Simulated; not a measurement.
# Which axis? Three views of ZnCdSe₂

ZnCdSe₂, tetragonal, space group P4̄m2 (No. 115), a = 4.121 Å and c = 5.912 Å. This is the relaxed structure, by PBEsol.

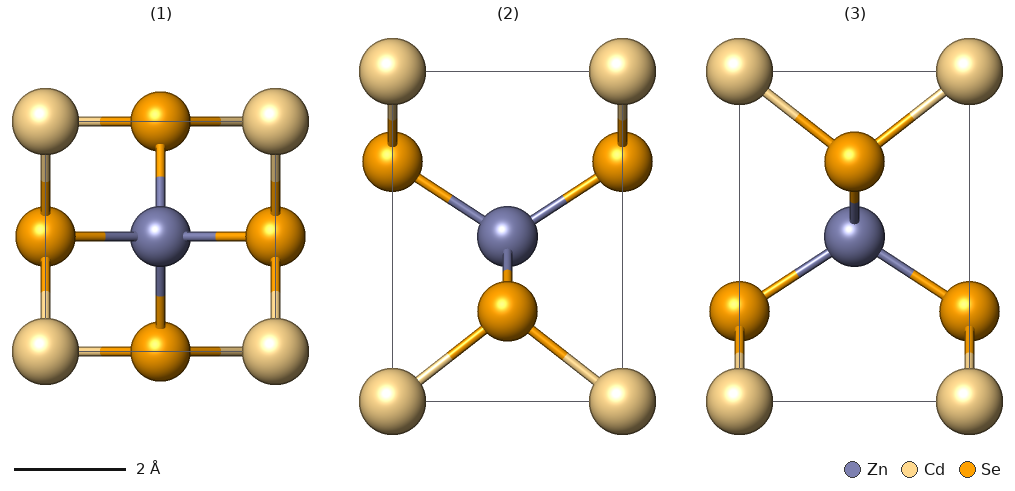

## Questions

1. Which panel looks down c?

## Answers

1. Panel (1). Down c the outline of a tetragonal cell is a square, 4.12 Å on a side. The other two show rectangles of 4.12 by 5.91 Å.

Atoms that lie behind one another merge in such a view: the 13 balls drawn show at 8 places down a, 8 places down b and 9 places down c.

The run says nothing on whether this crystal structure is the stable one.

Run time: 15 s on 4 threads of Arm Neoverse V1, shared host (cell relaxation, PBEsol, ZnCdSe2, 4 atoms, k-mesh 8×8×6, cutoff 420 eV).
